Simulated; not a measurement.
# Neighbours in MgRh₂O₄, shell by shell

MgRh₂O₄ in the cubic space group Fd3̄m; a = 8.527 Å. Cell and atoms were relaxed with PBEsol.

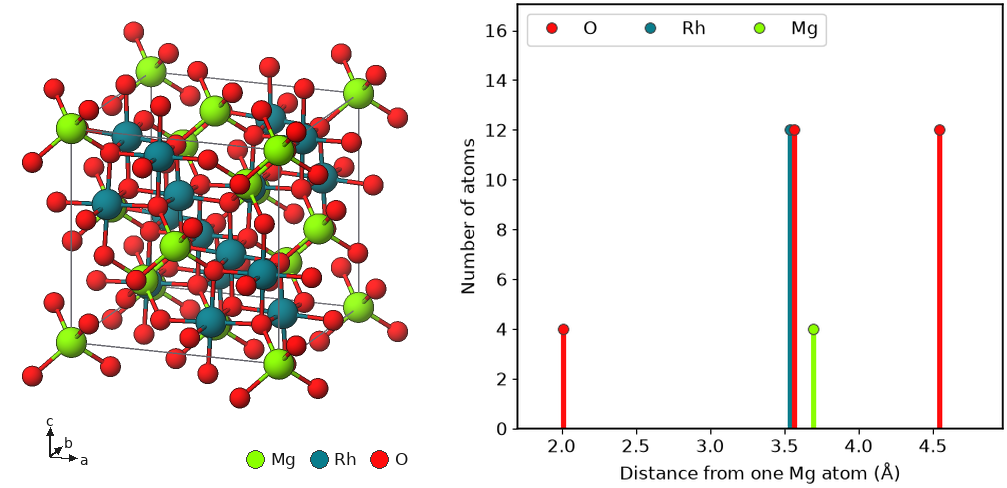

Counting outward from one Mg, the atoms come in shells: 4 O at 2.01 Å, 12 Rh at 3.53 Å, 12 O at 3.57 Å and 4 Mg at 3.69 Å. These are the distances at which a pair distribution function of the crystal peaks. The nearest other Mg atoms lie 3.69 Å away, 1.84 times as far as the first shell.

```
distance (Å)  element  atoms
       2.008        O      4
       3.535       Rh     12
       3.567        O     12
       3.692       Mg      4
       4.540        O     12
```

The run says nothing on whether this crystal structure is the stable one.

Measured cost: 15 s on 4 threads of Arm Neoverse V2, shared host (cell relaxation, PBEsol, MgRh2O4, 14 atoms, k-mesh 6×6×6, cutoff 420 eV).
